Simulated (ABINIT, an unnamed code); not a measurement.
# SnS2 (Berndtite-2T): G0W0 with ABINIT, start to end, part 3 of 3

How does a plane-wave GW calculation on SnS2 (Berndtite-2T) run from the first input to the gap?

ABINIT 10.8.3; PBE and many-body steps on it, plane waves. Known limits of the many-body steps: not at the basis limit; no spin-orbit coupling; coarse k mesh.

So far. Step 4 (Empty states on the mesh, 3×3×4 mesh, 457 bands): On this mesh the gap is 1.733 eV. The earlier step found 1.461 eV, so this mesh misses an edge. Step 5 (Screening, 3×3×4 mesh, 449 bands, screening to 272.1 eV): Local fields lower ε∞ by 14 %. On a Γ-centred mesh this coarse the value itself is usually too large, while a short band sum pulls it down.

The database entry behind the starting cell differs from later determinations by our own check (c about 0.5 % short), so it need not match the best structure at ambient conditions.

### Step 6. Self-energy, 3×3×4 mesh, 449 bands, screening to 272.1 eV

The self-energy is evaluated for the states that the input lists, and the levels follow from it, in one-shot runs by the linearised quasiparticle equation.

This step: G0W0 on PBE, plane waves, norm-conserving pseudopotentials.

The input, run.abi:

```
acell 3*1.0 Angstrom
rprim 
  3.639000000016 -0.000000000004 0.000000000000
  -1.819500000005 3.151466444388 0.000000000000
  0.000000000000 0.000000000000 5.868000000000
ntypat 2
znucl 50 16
natom 3
typat 1 2 2
xred 
  0.000000000000 0.000000000000 0.000000000000
  0.333333333333 0.666666666667 0.250000000000
  0.666666666667 0.333333333333 0.750000000000
pp_dirpath "pseudos"
pseudos "Sn.upf, S.upf"
ecut 38
ngkpt 3 3 4
nshiftk 1
shiftk 0 0 0
kptopt 1
chksymbreak 0
istwfk *1
occopt 1
irdwfk 1
optdriver 4
nband 449
gwcalctyp 0
ecutsigx 38
symsigma 1
nkptgw 2
kptgw 
  0.0000000000 0.0000000000 0.0000000000
  -0.3333333333 0.0000000000 0.2500000000
bdgw 
  15 19
  16 19
ecuteps 10
irdscr 1
ppmodel 1
indata_prefix "in"
outdata_prefix "out"
tmpdata_prefix "tmp"
```

Launch:

```bash
$ OMP_NUM_THREADS=1 mpirun -n 8 abinit run.abi > log
```

Numbers of over 12 decimals in the logs are rounded to 6 here.

The log of the run:

```text
.Version 10.8.3 of ABINIT. v10.8.2 released Aug 2026.

 Symmetries : space group P-3 m 1 (#164); Bravais hP (primitive hexag.)
[... echo of the input left out ...]
== DATASET  1 ==================================================================
-   mpi_nproc: 8, omp_nthreads: 1 (-1 if OMP is not activated)

--- !DatasetInfo
iteration_state: {dtset: 1, }
dimensions: {natom: 3, nkpt: 10, mband: 449, nsppol: 1, nspinor: 1, nspden: 1, mpw: 5155, }
cutoff_energies: {ecut:  38.0, pawecutdg:  -1.0, }
electrons: {nelect:   3.40000000E+01, charge:   0.00000000E+00, occopt:   1.00000000E+00, tsmear:   1.00000000E-02, }

 SIGMA: Calculation of the GW corrections

 Based on a program developped by R.W. Godby, V. Olevano, G. Onida, and L. Reining.
 Incorporated in ABINIT by V. Olevano, G.-M. Rignanese, and M. Torrent.
.Using double precision arithmetic ; gwpc =  8

[... cell and pseudopotentials left out ...]
--------------------------------------------------------------------------------

 ==== K-mesh for the wavefunctions ====
 Number of points in the irreducible wedge :    10
[... list of points left out ...]
 Together with 12 symmetry operations and time-reversal symmetry
 yields    36 points in the full Brillouin Zone.

 ==== Q-mesh for screening function ====
 Number of points in the irreducible wedge :    10
[... list of points left out ...]
 Together with 12 symmetry operations and time-reversal symmetry
 yields    36 points in the full Brillouin Zone.

 vcoul_init : cutoff-mode = AUXILIARY_FUNCTION
 q-points for optical limit:   1
     1)      0.000010    0.000020    0.000030
 setmesh: FFT mesh size selected  =    36x   36x   64
          total number of points  =        82944

 Number of electrons calculated from density =   34.0000; Expected =   34.0000
 average of density, n =  0.074868
 r_s =    1.4719
 omega_plasma =   26.3939 [eV]

 === KS Band Gaps ===
  >>>> For spin  1
   Minimum direct gap =   1.9668 [eV], located at k-point      :   0.0000  0.0000  0.0000
   Fundamental gap    =   1.7326 [eV], Top of valence bands at :   0.0000  0.0000  0.0000
                                       Bottom of conduction at :  -0.3333  0.0000  0.2500
 SIGMA fundamental parameters:
 PLASMON POLE MODEL  1
 number of plane-waves for SigmaX                 5155
 number of plane-waves for SigmaC and W            687
 number of plane-waves for wavefunctions          5155
 number of bands                                   449
 number of independent spin polarizations            1
 number of spinorial components                      1
 number of k-points in IBZ                          10
 number of q-points in IBZ                          10
 number of symmetry operations                      12
 number of k-points in BZ                           36
 number of q-points in BZ                           36
 number of frequencies for dSigma/dE                 9
 frequency step for dSigma/dE [eV]                0.25
 number of omega for Sigma on real axis              0
 max omega for Sigma on real axis  [eV]           0.00
 zcut for avoiding poles [eV]                     0.10

 EPSILON^-1 parameters (SCR file):
 dimension of the eps^-1 matrix on file            687
 dimension of the eps^-1 matrix used               687
 number of plane-waves for wavefunctions          5155
 number of bands                                   449
 number of q-points in IBZ                          10
 number of frequencies                               2
 number of real frequencies                          1
 number of imag frequencies                          1

 matrix elements of self-energy operator (all in [eV])

 Perturbative Calculation

--- !SelfEnergy_ee
iteration_state: {dtset: 1, }
kpoint     : [   0.000,    0.000,    0.000, ]
spin       : 1
KS_gap     :    1.967
QP_gap     :    2.995
Delta_QP_KS:    1.028
data: !SigmaeeData |
     Band     E0 <VxcDFT>   SigX SigC(E0)      Z dSigC/dE  Sig(E)    E-E0       E
       15   4.476 -13.684 -16.146   1.542   0.775  -0.290 -14.397  -0.713   3.763
       16   4.476 -13.684 -16.146   1.542   0.775  -0.290 -14.397  -0.713   3.763
       17   4.862 -13.525 -15.648   1.187   0.779  -0.283 -14.254  -0.729   4.132
       18   6.828 -13.105  -9.127  -3.606   0.803  -0.245 -12.806   0.299   7.128
       19   8.516 -10.945  -6.271  -4.278   0.814  -0.229 -10.623   0.322   8.838

--- !SelfEnergy_ee
iteration_state: {dtset: 1, }
kpoint     : [  -0.333,    0.000,    0.250, ]
spin       : 1
KS_gap     :    2.150
QP_gap     :    3.188
Delta_QP_KS:    1.038
data: !SigmaeeData |
     Band     E0 <VxcDFT>   SigX SigC(E0)      Z dSigC/dE  Sig(E)    E-E0       E
       16   4.028 -13.011 -15.554   1.559   0.779  -0.284 -13.778  -0.767   3.261
       17   4.444 -13.515 -15.948   1.497   0.776  -0.289 -14.241  -0.727   3.717
       18   6.594 -12.705  -8.907  -3.410   0.802  -0.247 -12.394   0.311   6.905
       19   9.768 -11.195  -6.414  -4.387   0.809  -0.236 -10.877   0.319  10.087

== END DATASET(S) ==============================================================
================================================================================

 -outvars: echo values of variables after computation  --------
           etotal      0.0000000000E+00
            nband         449
             nkpt          10
          spgroup         164
 [... the other variables as echoed above ...]

 Calculation completed.
```

This step gave:

* G0W0 gap on the points computed: 2.773 eV
* starting gap on the mesh: 1.733 eV
* k of the valence top: 0, 0, 0
* k of the conduction bottom: -0.3333, 0, 0.25
* Z at the valence top: 0.779
* Z at the conduction bottom: 0.802
* least direct G0W0 gap on the computed points: 2.996 eV

The gap on the mesh goes from 1.73 eV to 2.77 eV, a correction of +1.04 eV. The start differs from the 1.46 eV found before because the two sample other k points.

Limits: finite bands, cutoff and mesh; no spin-orbit coupling; coarse k mesh. v1 is the top filled band, c1 the lowest empty one. The levels before and after the correction (eV, zero at the valence-band top of each column):

```csv
,conduction bottom,valence top
Kohn-Sham,1.73,0.00
G0W0,2.77,0.00
```

```csv
,level,energy (eV)
Kohn-Sham,Γ v3-v2,-0.386
Kohn-Sham,Γ v1,0.000
Kohn-Sham,Γ c1,1.967
Kohn-Sham,Γ c2,3.654
Kohn-Sham,(-0.333 0 0.25) v2,-0.834
Kohn-Sham,(-0.333 0 0.25) v1,-0.418
Kohn-Sham,(-0.333 0 0.25) c1,1.733
Kohn-Sham,(-0.333 0 0.25) c2,4.907
G0W0,Γ v3-v2,-0.369
G0W0,Γ v1,0.000
G0W0,Γ c1,2.996
G0W0,Γ c2,4.706
G0W0,(-0.333 0 0.25) v2,-0.871
G0W0,(-0.333 0 0.25) v1,-0.415
G0W0,(-0.333 0 0.25) c1,2.773
G0W0,(-0.333 0 0.25) c2,5.955
```

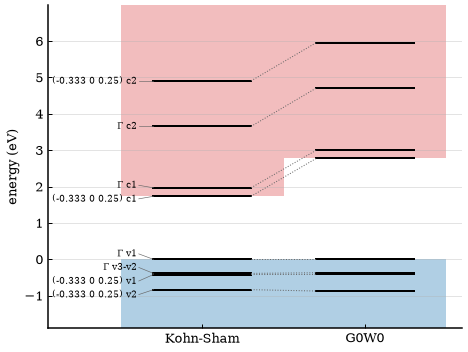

Levels before and after the correction. Shaded: valence and conduction bands.

### Step 8. Outcome

| Item | Value |
| --- | --- |
| PBE gap | 1.42 eV, indirect |
| G0W0 gap on the mesh | 2.77 eV |
| G0W0 gap over the zone (rigid shift) | 2.46 eV |
| GW settings | 3×3×4 mesh, 449 bands, screening to 272.1 eV, Godby-Needs plasmon pole |
| known limits | not at the basis limit; no spin-orbit coupling; coarse k mesh |

In words: G0W0 moves the gap on the mesh from 1.73 eV to 2.77 eV (+1.04 eV), with Z of 0.78 and 0.80 at the edges. The mesh misses the band edges by 0.31 eV in all; a rigid shift gives 2.46 eV for the zone. Local fields lower the RPA ε∞ on this mesh from 12.63 to 10.85; a Γ-centred mesh this coarse tends to raise both, most where the direct gap is narrow, while a short band sum lowers them. Only 2 of the mesh's irreducible points were corrected, so a valley elsewhere could overtake. The dearest step here is «screening». Bands and cutoff are finite, so the gap is not at the basis limit. The miss can reach some tenths of an eV and take either sign; the mesh is an error of its own. In the G0W0 run levels were corrected at 2 k points alone, so a gap called «on the mesh» is the least over those, and an edge elsewhere would be missed. A denser mesh or path gives a starting gap of 1.42 eV: the GW mesh misses a band edge, so its gaps are not the fundamental one. The 3×3×4 mesh is coarse for this cell, which bears on the long-range parts of exchange and screening. The many-body steps are scalar-relativistic: spin-orbit coupling is not in them.

[Paths, hosts, dates, memory and timing lines, banners, echoed tables and standing remarks are left out of the program output.]

[Logs are printed without paths, hosts, clocks, repeated set-up lines and the standing remarks that a program may print on its own settings, such as how far it seeks lower states.]

[Runs of the session that timed out or met a known fault of the program may be left out.]

[Hosts, paths, dates, database ids (printed as entryN), source tags and the programs' standing remarks are cut or masked in the printed files.]

[G0W0 gaps are taken among the corrected bands and points alone; a level outside them can change the order at an edge.]

[Where the unnamed code stands beside ABINIT at settings called matched, ABINIT's density can come from a denser mesh and the files from another edition; pairs whose starting gaps differed by over 0.03 eV were left out, so agreement reads better than it is.]
